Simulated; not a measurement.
**Wannier-function calculation, with input and output: NaH**

The run: Wannier-function calculation of NaH (2 atoms in the cell). Method and program: maximally localised Wannier functions of r2SCAN bands, plane waves, PAW, no spin polarisation.

The structure derives from an entry of the Crystallography Open Database. The geometry comes from this level: r2SCAN. It belongs to a series of runs on one base structure; here: all s p, disentangled. Figures and captions count atoms from 1; the log counts them from 0 in places.

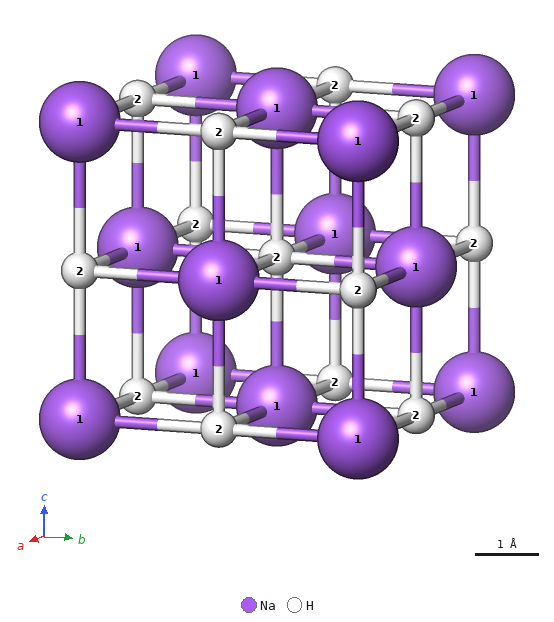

**Figure 1.** The structure (ball-and-stick view of the cell 4 times as large as that of the calculation, set on its symmetry axes, seen slightly off an axis; atoms are numbered from 1 in the order of the input).

### The input
```yaml
crystal:
  lattice:
    - [0.0, 2.3975116427, 2.3975116427]
    - [2.3975116427, 0.0, 2.3975116427]
    - [2.3975116427, 2.3975116427, 0.0]
  atoms:
    - { symbol: Na, position: [0.0, 0.0, 0.0] }
    - { symbol: H, position: [0.5, 0.5, 0.5] }
kpoints:
  mp_grid: { grid: [8, 8, 8] }
  band_path:
    path:
      - [[0.0, 0.0, 0.0], [0.5, -1.328296999195e-34, 0.5], [0.625, 0.25, 0.625]]
      - [[0.375, 0.375, 0.75], [0.0, 0.0, 0.0], [0.5, 0.5, 0.5], [0.5, 0.25, 0.75], [0.5, -1.328296999195e-34, 0.5]]
    npoints: 10
hamiltonian:
  xc: r2scan
scf:
  occupations: { method: fixed }
  n_extra_bands: 6
output:
  forces: false
  stress: false
  eigenvalues: true
  wannier:
    kmesh: [6, 6, 6]
    projections:
      - { species: H, l: s, shell: 1 }
      - { species: Na, l: s, shell: 3 }
      - { species: Na, l: p, shell: 3 }
    minimise: true
    write_hr: true
    conv_tol: 1.0e-08
    max_iter: 3000
    disentanglement: { window: [-25.38, 21.02], frozen_window: [-7.38, 6.52] }
  write_density: true
  write_potential: true
  elf: true
  volumetric_format: npy
```

### File wannier.win
```
! dft wannier90 interface
! projections by site (counted from 0) and shell: 1 1S, 0 3S, 0 3P
! states of the run's bands (counted from 1): 1-1, 5-13
num_bands = 10
num_wann  = 5
num_iter  = 2000
conv_tol = 1e-8
conv_window = 5
dis_win_min = -25.38
dis_win_max = 21.02
dis_froz_min = -7.38
dis_froz_max = 6.52
dis_num_iter = 10000
guiding_centres = true
write_hr = true

begin unit_cell_cart
Ang
                      0.0             2.3975116427             2.3975116427
             2.3975116427                      0.0             2.3975116427
             2.3975116427             2.3975116427                      0.0
end unit_cell_cart

begin atoms_frac
Na                       0.0                      0.0                      0.0
H                        0.5                      0.5                      0.5
end atoms_frac

mp_grid = 6 6 6
```

Hardware: 4 threads of Intel Xeon @ 2.90GHz (Ice Lake), 32 GiB of memory available, shared host.

Launched with:
```bash
dft run input.yaml --threads 4 --pin off --max-ram 3686MiB --backend cpu --events-out ev --progress --plain --runs-dir out
```

### Log
```
Na: the file doesn't list 3p, so it is added from the neutral free atom; the dataset's partial waves leave at most 1.8e-2 of an orbital's norm unspanned inside its sphere
scf.n_extra_bands = 6 over 5 filled bands (N_el = 10.0): the run solves 11 bands
Engine: dft, x86_64-unknown-linux-gnu
Pseudopotentials: kind: paw
Pseudopotential: Na, paw, valence charge 9, recommended cutoff 500 eV (meta_gga), Na.paw
Pseudopotential: H, paw, valence charge 1, recommended cutoff 500 eV (meta_gga), H.paw
Functional definition: r2SCAN
  parameter k0 = 0.174
  parameter k1 = 0.065
  parameter a1 = 4.9479
  exchange = r2scan_x(k0 = k0, k1 = k1, a1 = a1)
  correlation = r2scan_c
Crystal: 2 atoms, lattice volume = 27.562 Å³
Basis set: ecut = 500 eV, 725 PW (Γ), exchange–correlation on 100×100×100 points (64 copies of the dense FFT grid, shifted against one another)
Bands: 11, of which v1, the nominal top of the filled ones, is band 5 counted from 1 (4 counted from 0)
Symmetry: 48 space group operations
Space group: Fm-3m (ITA 225), of the structure as read, at distance tolerance 3.0e-5 Å
k-points: 29 of 512
Non-local potential: Na, projectors of the file, l = 0: 3, l = 1: 2, l = 2: 1
Non-local potential: H, projectors of the file, l = 0: 2, l = 1: 1
PAW form: soft (Blöchl's): semilocal exchange-correlation on the pseudo side does not see the compensation charge
PAW frozen core: Na, regenerated for the run's functional (the file was generated under x = pbe(κ = 0.804, μ = 0.2195149727645171), c = pbe(β = 0.06672455060314922))
PAW one-centre angular grid: Na, 302 points (default); XC on 339 of its mesh's 2595 points in the sphere
PAW one-centre angular grid: H, 302 points (default); XC on 160 Gauss nodes
Initial density: superposition of atomic densities (neutral atoms: chi_scale 0, normalization atom), corrected by the library's trained network
Initial wavefunctions: pseudopotential atomic-orbital guess
Functional: x = r2scan, c = r2scan; τ floored in thin density (d = 2e-4 eV/Å³)
SCF iter   1: F=—  HF=-1505.136692 eV  |F-HF|=—  |Δ(HF+E_count)|=         —  Δρ=7.76e-3  dr2=7.81e-3  dr2_τ=8.48e-4  ethr=1.77e-3  ⟨swp⟩=4.3  Hψ=1644  notcnv=0  defer=105
preconditioner: auto → none  [insulator: Δε(μ)=4.341 eV  Ē_g=14.718 eV  n_scr=8 (ndim 8)  ℏωp=10.0 eV  f_vac=0.000  ε∞_Penn≈1.5]
SCF iter   2: F=—  HF=-1505.136046 eV  |F-HF|=—  |Δ(HF+E_count)|=   6.46e-4  Δρ=1.75e-3  dr2=6.25e-4  dr2_τ=1.86e-4  ethr=7.81e-5  ⟨swp⟩=2.1  Hψ=756  notcnv=0  defer=108
SCF iter   3: F=—  HF=-1505.136259 eV  |F-HF|=—  |Δ(HF+E_count)|=   2.13e-4  Δρ=4.38e-4  dr2=2.24e-5  dr2_τ=5.45e-6  ethr=6.25e-6  ⟨swp⟩=3.0  Hψ=481  notcnv=0  defer=113
SCF iter   4: F=—  HF=-1505.136302 eV  |F-HF|=—  |Δ(HF+E_count)|=   4.31e-5  Δρ=1.34e-4  dr2=1.43e-6  dr2_τ=4.89e-7  ethr=2.24e-7  ⟨swp⟩=2.0  Hψ=473  notcnv=0  defer=88
iter 5 did not close the SCF: its close was put off for the readings that it lacked (scf_convergence_deferred on its scf_iter line)
SCF iter   5: F=-1505.136306 eV  HF=-1505.136306 eV  |F-HF|=5.52e-9  |Δ(HF+E_count)|=   3.67e-6  Δρ=7.74e-6  dr2=8.58e-9  dr2_τ=4.74e-10  ethr=1.43e-8  ⟨swp⟩=2.0  Hψ=424  notcnv=0  defer=113
SCF iter   6: F=-1505.136306 eV  HF=-1505.136306 eV  |F-HF|=8.46e-11  |Δ(HF+E_count)|=   3.49e-9  Δρ=6.42e-7  dr2=7.95e-11  dr2_τ=4.31e-12  ethr=8.58e-11  ⟨swp⟩=5.9  Hψ=1597  notcnv=0
SCF 1 converged in 6 iterations: F = -1505.136306 eV  dr2 = 7.95e-11
  greatest PAW one-centre occupation: 1.000 electrons in one spin orbital (limit 2), on the Na atom at site 0 (counted from 0), in its partial waves of l = 0
```

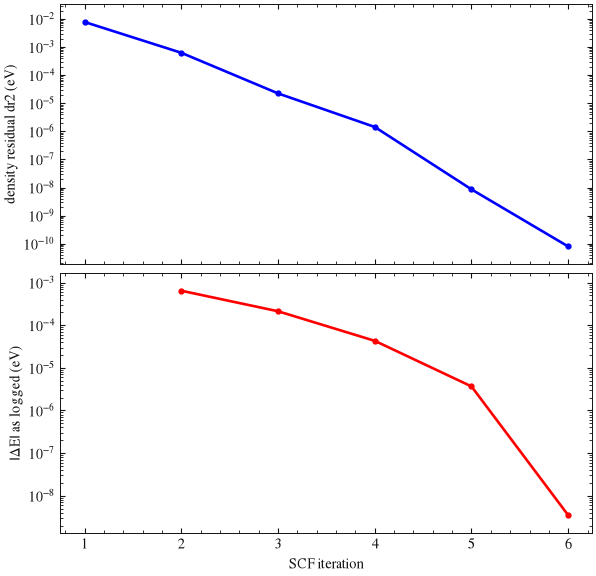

**Figure 2.** Convergence of the self-consistent field: density residual dr2 and size of the energy change against the SCF iteration. The residual falls at every step.

```
NSCF: frozen V_eff on 62 k-points
NSCF: frozen V_eff on 19 k-points
the Wannier pass solved 19 of the 216 points of its mesh, and has the states at the others by symmetry: states obtained by the crystal's operations at points that were solved too leave a residual of 3.02e-13 eV (read by the count's bands and the next), within 4.17e-6 eV
NSCF: frozen V_eff on 19 k-points
the Wannier pass solved 19 of the 216 points of its mesh, and has the states at the others by symmetry: states obtained by the crystal's operations at points that were solved too leave a residual of 4.01e-13 eV (read by the count's bands and the next), within 4.17e-6 eV
SCF converged after 6 iterations
Free energy (F): -1505.136306 eV
Harris-Foulkes:  -1505.136306 eV  (|F-HF|=8.46e-11)
Internal energy: -1505.136306 eV  (E = F + TS)
E sigma→0 (E₀):  -1505.136306 eV
Fermi energy:    0.620964 eV
--- Per-component energies (eV) ---
  E_band       = -237.622485
  E_kinetic    = 134.463348
  E_local      = -1324.082957  (includes V_loc(G=0)·N_el)
  E_nonlocal   = 117.387678
  E_hartree    = 475.268684
  E_xc         = -46.016000
  E_vxc        = -67.850501  (∫ρ·V_xc dr)
  E_paw        = -268.168312  (= ΣΔE_a)
  E_vpaw       = -53.388997  (= ΣTr[D̂ρ^β])
  E_aug_tail   = -0.000435  (compensation charges beyond the density's cutoff)
  E_vtau       = 5.311900  (kinetic-family band-sum trace: ∫τ·v_τ [+ j·A + Jᵃ·Aᵃ] dr)
  E_ewald      = -593.962044
  E_core_change = -0.026267  (= ΣΔE_core)
  E_smearing   = -0.000000  (= −TS)
  E_closure    = -0.000000  (closes the sum)
  Σ components = -1505.136306   (vs F -1505.136306, Δ=0.00e0)
--- Band table (eV; the first three rows and the last of 29) ---
  k-point 0: bands = ["-51.7731", "-22.1475", "-22.1475", "-22.1475", "-3.0223", "12.2516", "17.3832", "17.3832", "17.3832", "18.1241", "18.1241"]
  k-point 1: bands = ["-51.7721", "-22.1619", "-22.1491", "-22.1491", "-2.7467", "11.2063", "14.6751", "16.4496", "16.4496", "19.1913", "19.1913"]
  k-point 2: bands = ["-51.7697", "-22.1964", "-22.1531", "-22.1531", "-1.9671", "8.6345", "13.2327", "15.5619", "15.5619", "19.3665", "19.3665"]
  k-point 28: bands = ["-51.7642", "-22.2063", "-22.2063", "-22.1823", "0.6210", "7.3040", "7.3040", "9.9663", "18.5484", "19.6560", "19.6560"]
Wannier search: line search 1 of at most 3000: gauge-dependent spread (as the search counts it) 29.0504436 Å², largest recent change 3.9e0 Å² and fall left 7.8e-1 Å² against conv_tol 1.0e-8 Å², 0 stops escaped
Wannier search: line search 100 of at most 3000: gauge-dependent spread (as the search counts it) 9.0663277 Å², largest recent change 6.4e-4 Å² and fall left 1.6e-2 Å² against conv_tol 1.0e-8 Å², 0 stops escaped
```

### File v_z.tsv
```
# z_ang	v_es[eV]	v_tot[eV]
# format = dft-planar-average/11
# xc	r2scan
# density_cutoff_ev	2000
# datasets	Na=:simpson_from_first_knot:soft:shift=0	H=:simpson_from_first_knot:soft
# lattice	0.000000000	2.397511643	2.397511643
# lattice	2.397511643	0.000000000	2.397511643
# lattice	2.397511643	2.397511643	0.000000000
# sites	2
# site	11	0.000000000	0.000000000	0.000000000
# site	1	2.397511643	2.397511643	2.397511643
0.000000	-4.624321e0	-1.283708e1
0.135624	-4.246757e0	-1.248553e1
0.271247	-3.185160e0	-1.145758e1
0.406871	-1.658888e0	-9.764381e0
0.542495	1.885034e-2	-7.731794e0
0.678119	1.511411e0	-5.944422e0
0.813742	2.615599e0	-4.563917e0
0.949366	3.312353e0	-3.689207e0
1.084990	3.734485e0	-3.412829e0
1.220614	3.856619e0	-3.592711e0
1.356237	3.577672e0	-4.111557e0
1.491861	3.156531e0	-4.724161e0
1.627485	2.822105e0	-5.190516e0
1.763109	2.822105e0	-5.190516e0
1.898732	3.156531e0	-4.724161e0
2.034356	3.577672e0	-4.111557e0
2.169980	3.856619e0	-3.592711e0
2.305604	3.734485e0	-3.412829e0
2.441227	3.312353e0	-3.689207e0
2.576851	2.615599e0	-4.563917e0
2.712475	1.511411e0	-5.944422e0
2.848099	1.885034e-2	-7.731794e0
2.983722	-1.658888e0	-9.764381e0
3.119346	-3.185160e0	-1.145758e1
3.254970	-4.246757e0	-1.248553e1
```

### File wannier.spreads.toml
```
omega_i_ang2 = 10.175866711360527
omega_d_ang2 = 0.1917014108393482
omega_od_ang2 = 2.3968435514602797
omega_total_ang2 = 12.764411673660154
least_projectability = 1.075369177386265e-13
b_vectors_match_mmn = true
n_iter = 144
converged = true
rejected_fitted_steps = 13
dis_converged = true
dis_n_iter = 45
dis_n_moved = 1
dis_level_miss = 0.005059200439599853

[[wannier]]
r = [1.8801176380754743, -0.5173939362390102, 0.517393971407435]
spread = 2.4493654883093825

[[wannier]]
r = [1.8801176294703918, 2.9149056228398824, 1.8801176971955977]
spread = 2.4493655185214323

[[wannier]]
r = [-1.8801176555679913, -1.880117589314603, -1.8801175882544385]
spread = 2.4493658370155718

[[wannier]]
r = [2.9149057184984404, -0.5173941120910457, -0.5173941091600677]
spread = 2.449366207493668

[[wannier]]
r = [1.1987560714872123, 1.1987557398594135, 1.198755747444652]
spread = 2.9669486223200243

[[curvature_check]]
after_line_search = 144
omega_tilde_before_ang2 = 2.5885449622996277
krylov_steps = 61
lowest_ritz_value_ang2 = 2.9803958136364157
residual_ang2 = 1.6873347945007948e-8
settled = true
outcome = "no-negative-curvature"
```

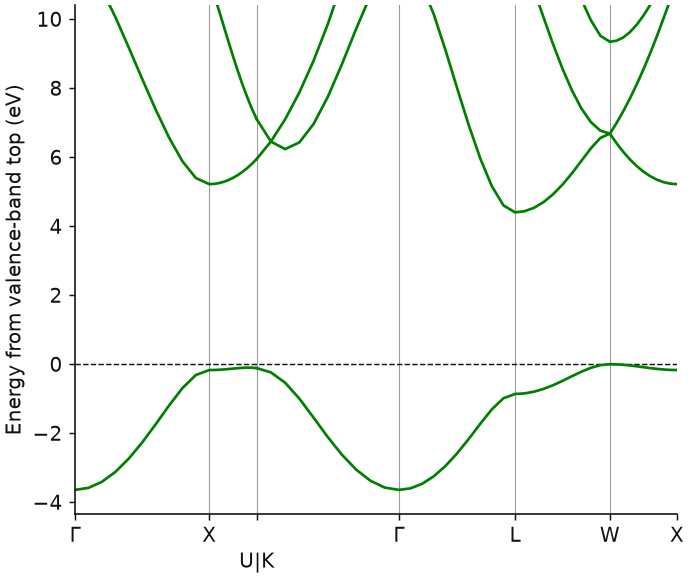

**Figure 3.** Band structure along Γ–X–U|K–Γ–L–W–X, with energies from the valence-band top. There is a gap of 4.40 eV on this path, indirect, from W to L.

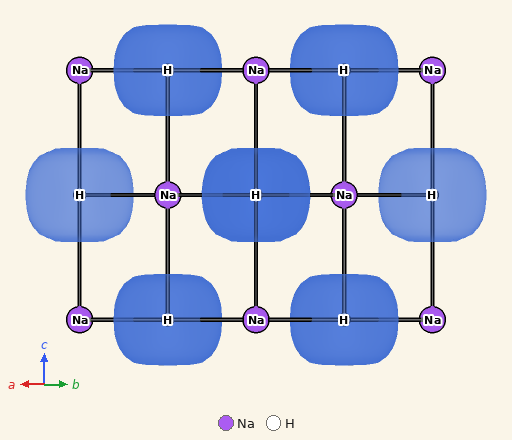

**Figure 4.** Isosurface of the ELF at 0.9 (blue), seen along [110]. Only the valence region is drawn (cores and ρ < 0.01 e/Å³ removed). Sticks mark near contacts. The outline is the cell set on symmetry axes. Profiles from the grid: Na–H (2.40 Å): the ELF climbs to about 1 towards the hydrogen, as it does in any bond to H. The fields are those of the smooth PAW valence density.

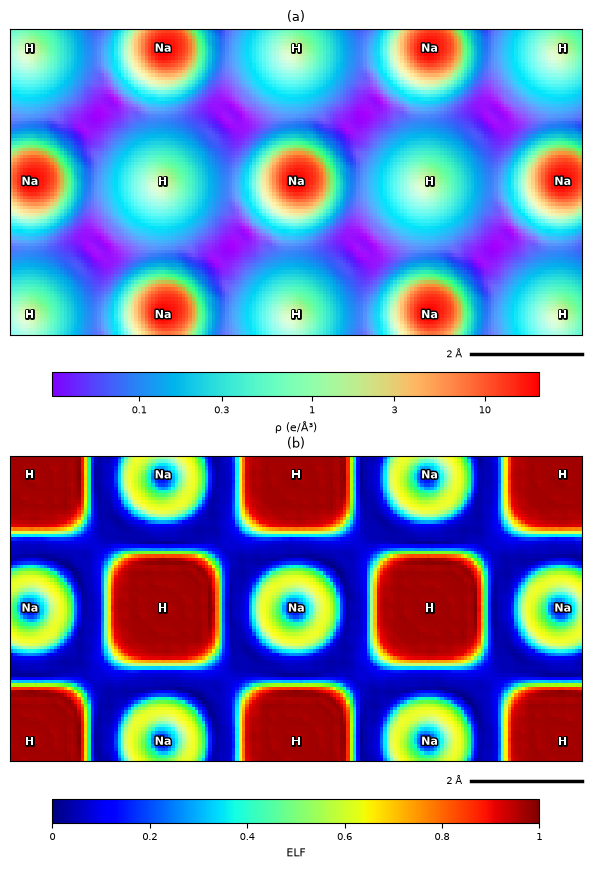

**Figure 5.** (a) valence electron density; (b) electron localisation function on the (010) plane of the conventional cell. Na–H (2.40 Å): the density is about 0.08 e/Å³ at the midpoint; the ELF climbs to about 1 towards the hydrogen. Away from the nuclei the density in this plane falls to 0.03 e/Å³ at its lowest. The strong features right at Na lie inside the PAW spheres (semicore, d or f shells) and say nothing about bonding.

### Summary

| quantity | value |
| --- | --- |
| outcome | converged |
| space group (tolerance 0.01 Å) | Fm-3m (225) |
| electrons treated | 10 |
| free energy | −1505.1363 eV |
| total spread of the Wannier functions | 12.764 Å² |
| Fermi energy | 0.621 eV |
| gap on the k-point mesh | 4.40 eV |
| wall time | 1.8 s (CPU time 5.5 s) |
| peak memory | 0.4 GiB |
